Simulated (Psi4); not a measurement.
# B3LYP/6-31G(d) (spherical functions) run of C4H6 (SMILES C#CCC)

Aim: the vertical ionisation energy of C4H6 at B3LYP/6-31G* (spherical functions), from 2 runs. 

The results are computed with Psi4 1.11.

1 further run of the same task is left out (set aside as unsound or not needed).

**The experiment to reproduce.**

From NIST CCCBDB, for the gas: dipole moment 0.78 D.

The results are compared with them further down.

### Step 1. The system as given

C4H6 has 10 atoms, charge 0, and is taken as a singlet. SMILES: `C#CCC`. The coordinates come from a PBE0-D4/def2-TZVP relaxation.

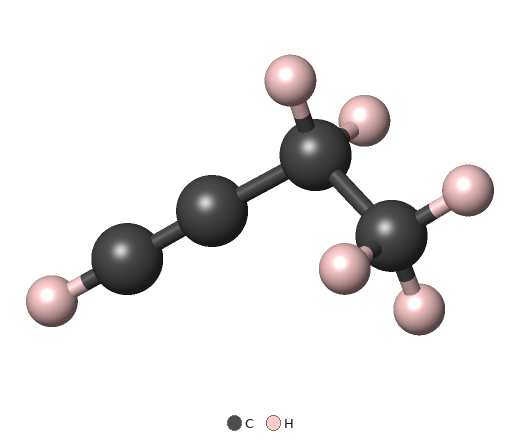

The structure, seen from a chosen angle (carbon dark grey, hydrogen pink).

### Step 2. Energy and forces at B3LYP/6-31G(d) (spherical functions)

job.in reads:

```
memory 2200 mb

molecule {
  0 1
  C     -0.710750     1.680210    -1.381330
  C     -0.058400     0.889370    -0.756470
  C      0.705410    -0.079680     0.011620
  C     -0.176980    -0.989860     0.861700
  H     -1.283760     2.383410    -1.937480
  H      1.308110    -0.680710    -0.677310
  H      1.415170     0.455960     0.650710
  H      0.435830    -1.700320     1.420050
  H     -0.763300    -0.406590     1.573470
  H     -0.871330    -1.551790     0.235040
  symmetry c1
  no_reorient
  no_com
}

set {
  basis                6-31G*
  puream               true
  e_convergence        1e-09
  d_convergence        1e-08
  scf_type             pk
  dft_radial_points    99
  dft_spherical_points 590
}

energy_value, wavefunction = gradient('b3lyp', return_wfn=True)
```

Command:

```bash
$ psi4 job.in job.out -n 1
```

job.out:

```text
[...]
  Running in c1 symmetry.
[...]
  Nuclear repulsion =  103.209979251937085
[...]
  Multiplicity = 1
[...]
  Nalpha       = 15
  Nbeta        = 15
[...]
    Number of basis functions: 68
[...]
   @RKS iter   1:  -155.66041287132376   -3.93634e-01   1.06556e-02 ADIIS/DIIS
[...]
   @RKS iter  11:  -155.96325411833197   -5.85487e-12   5.38026e-09 DIIS
[...]
    Orbital Energies [Eh]
    ---------------------
    Doubly Occupied:
       1A    -10.200206     2A    -10.174170     3A    -10.173352
       4A    -10.162775     5A     -0.798230     6A     -0.718645
       7A     -0.639911     8A     -0.522353     9A     -0.465846
      10A     -0.459336    11A     -0.399088    12A     -0.371831
      13A     -0.364021    14A     -0.259377    15A     -0.258236
[...]
  @RKS Final Energy:  -155.96325411833197
   => Energetics <=
    Nuclear Repulsion Energy =            103.2099792519370851
    One-Electron Energy =                -412.4847274092031171
    Two-Electron Energy =                 172.6717118413631908
    DFT Exchange-Correlation Energy =     -19.3602178024291653
    Empirical Dispersion Energy =           0.0000000000000000
    VV10 Nonlocal Energy =                  0.0000000000000000
    Total Energy =                       -155.9632541183319745
[...]
 Multipole Moments:
 ------------------------------------------------------------------------------------
     Multipole            Electronic (a.u.)      Nuclear  (a.u.)        Total (a.u.)
 ------------------------------------------------------------------------------------
 L = 1.  Multiply by 2.5417464519 to convert [e a0] to [Debye]
 Dipole X            :          2.3848375           -2.2744744            0.1103632
 Dipole Y            :        -14.3587298           14.1733239           -0.1854059
 Dipole Z            :         12.0973249          -11.9476045            0.1497205
 Magnitude           :                                                    0.2626245
[...]
  -Total Gradient:
     Atom            X                  Y                   Z
    ------   -----------------  -----------------  -----------------
       1        0.007680155676    -0.009509149140     0.007521924450
       2       -0.003761858796     0.004709364525    -0.003731991100
       3       -0.004305612150    -0.001030208722     0.001239847561
       4        0.001909025608     0.002907512509    -0.002635085406
       5        0.000759959103    -0.000966884005     0.000764120897
       6       -0.001982386651     0.001949247344     0.000714488646
       7       -0.002180318596    -0.000246725601    -0.001840652311
       8       -0.001097386846     0.001777845313    -0.001441445049
       9        0.001373347749    -0.001003383883    -0.001708979850
      10        0.001605352306     0.001413044953     0.001117179592
[...]
```

It took 23 s on 1 thread of Intel Xeon Platinum 8259CL at 2.50GHz (Skylake/Cascade Lake), shared host; peak memory 1.2 GiB.

### Step 3. The doublet cation: a single-point energy at UB3LYP/6-31G(d) (spherical functions)

input.json reads:

```json
{
  "schema_name": "qcschema_input",
  "schema_version": 1,
  "molecule": {
    "schema_name": "qcschema_molecule",
    "schema_version": 2,
    "symbols": ["C", "C", "C", "C", "H", "H", "H", "H", "H", "H"],
    "geometry": [-1.34312284, 3.17513673, -2.61033539, -0.11036001, 1.68066572, -1.42952112, 1.33303171, -0.15057338, 0.02195862, -0.33444373, -1.8705643, 1.628377, -2.42595481, 4.50399214, -3.66130657, 2.47196964, -1.28635547, -1.2799304, 2.67428372, 0.86163952, 1.22966369, 0.82359934, -3.21313912, 2.68350558, -1.44242795, -0.76834375, 2.97342737, -1.64657506, -2.9324581, 0.44416123],
    "molecular_charge": 1,
    "molecular_multiplicity": 2,
    "fix_symmetry": "c1"
  },
  "driver": "energy",
  "model": {
    "method": "b3lyp",
    "basis": "6-31G*"
  },
  "keywords": {
    "reference": "uks",
    "puream": true,
    "e_convergence": 1e-09,
    "d_convergence": 1e-08,
    "scf_type": "pk",
    "dft_radial_points": 99,
    "dft_spherical_points": 590,
    "maxiter": 100,
    "scf_properties": ["QUADRUPOLE", "WIBERG_LOWDIN_INDICES", "LOWDIN_CHARGES"]
  }
}
```

Command:

```bash
$ psi4 --qcschema input.json -n 1 --memory 2200MB
```

stdout:

```text
[...]
  Running in c1 symmetry.
[...]
  Nuclear repulsion =  103.209979327237917
[...]
  Multiplicity = 2
[...]
  Nalpha       = 15
  Nbeta        = 14
[...]
    Number of basis functions: 68
[...]
   @UKS iter   1:  -155.42749424248100   -1.60715e-01   8.30658e-03 DIIS/ADIIS
[...]
   @UKS iter  22:  -155.60011324553224   -7.42091e-11   4.78119e-09 DIIS
[...]
   @S^2 Observed:                7.520831094E-01
[...]
    Orbital Energies [Eh]
    ---------------------
    Alpha Occupied:
       1A    -10.511085     2A    -10.502793     3A    -10.443068
       4A    -10.365299     5A     -1.090673     6A     -1.004472
       7A     -0.863056     8A     -0.804414     9A     -0.723457
      10A     -0.700843    11A     -0.628957    12A     -0.600261
      13A     -0.570060    14A     -0.557304    15A     -0.553118
    Alpha Virtual:
      16A     -0.239332    17A     -0.217168    18A     -0.104744
      19A     -0.083160    20A     -0.044321    21A     -0.029770
      22A     -0.000871    23A      0.004839    24A      0.014065
      25A      0.045748    26A      0.185677    27A      0.216661
[...]
  @UKS Final Energy:  -155.60011324553224
   => Energetics <=
    Nuclear Repulsion Energy =            103.2099793272379173
    One-Electron Energy =                -404.7518744046508345
    Two-Electron Energy =                 165.0324112282471845
    DFT Exchange-Correlation Energy =     -19.0906293963665199
    Empirical Dispersion Energy =           0.0000000000000000
    VV10 Nonlocal Energy =                  0.0000000000000000
    Total Energy =                       -155.6001132455322420
[...]
 Multipole Moments:
 ------------------------------------------------------------------------------------
     Multipole            Electronic (a.u.)      Nuclear  (a.u.)        Total (a.u.)
 ------------------------------------------------------------------------------------
 L = 1.  Multiply by 2.5417464519 to convert [e a0] to [Debye]
 Dipole X            :         -0.5632060            0.5010480           -0.0621580
 Dipole Y            :          3.8596739           -3.1222669            0.7374069
 Dipole Z            :         -3.2589182            2.6319592           -0.6269590
 Magnitude           :                                                    0.9699021
 L = 2.  Multiply by 1.3450342976 to convert [e a0^2] to [Debye ang]
 Quadrupole XX       :        -60.2486193           46.6836416          -13.5649777
 Quadrupole XY       :         28.1062228          -31.6403609           -3.5341381
[...]
```

The result, in JSON:

```text
{
 "driver": "energy",
 "model": {
  "method": "b3lyp",
  "basis": "6-31G*"
 },
 "success": true,
 "return_result": -155.60011324553224,
 "properties": {
  "calcinfo_nbasis": 68,
  "calcinfo_nmo": 68,
  "calcinfo_nalpha": 15,
  "calcinfo_nbeta": 14,
  "calcinfo_natom": 10,
  "nuclear_repulsion_energy": 103.20997932723792,
  "return_energy": -155.60011324553224,
  "scf_one_electron_energy": -404.75187440465083,
  "scf_two_electron_energy": 165.03241122824718,
  "scf_xc_energy": -19.09062939636652,
  "scf_dipole_moment": [-0.06215799187140636, 0.7374069244562476, -0.6269589615865421],
  "scf_total_energy": -155.60011324553224,
  "scf_iterations": 22
 }
}
```

Wall time 50 s (1 thread of Intel Xeon Platinum 8259CL at 2.50GHz (Skylake/Cascade Lake), shared host); peak memory 1.2 GiB.

### Step 4. Summary of results

At B3LYP/6-31G* (spherical functions):

```
                                          quantity          value
                        singlet C4H6: total energy  -155.96325 Eh
                       singlet C4H6: dipole moment         0.67 D
                         singlet C4H6: HOMO energy       -7.03 eV
                         singlet C4H6: LUMO energy        1.62 eV
                       singlet C4H6: HOMO–LUMO gap        8.65 eV
            singlet C4H6: largest force on an atom     0.738 eV/Å
                      doublet cation: total energy  -155.60011 Eh
doublet cation: HOMO energy (highest over α and β)      -14.82 eV
 doublet cation: LUMO energy (lowest over α and β)      -12.65 eV
                              doublet cation: ⟨S²⟩          0.752
vertical ionisation energy (to the doublet cation)       9.882 eV
```

**Reading.** The vertical ionisation energy comes to 9.88 eV (953 kJ/mol). The largest force (singlet C4H6) is 0.74 eV/Å: the shape isn't a stationary point for this species at this level. −ε(HOMO) before ionisation, 7.03 eV, is 2.85 eV below this ionisation energy. At B3LYP/6-31G*: The measured dipole moment is 0.78 D (NIST CCCBDB); the computed value is 0.11 D (14 %) too low.
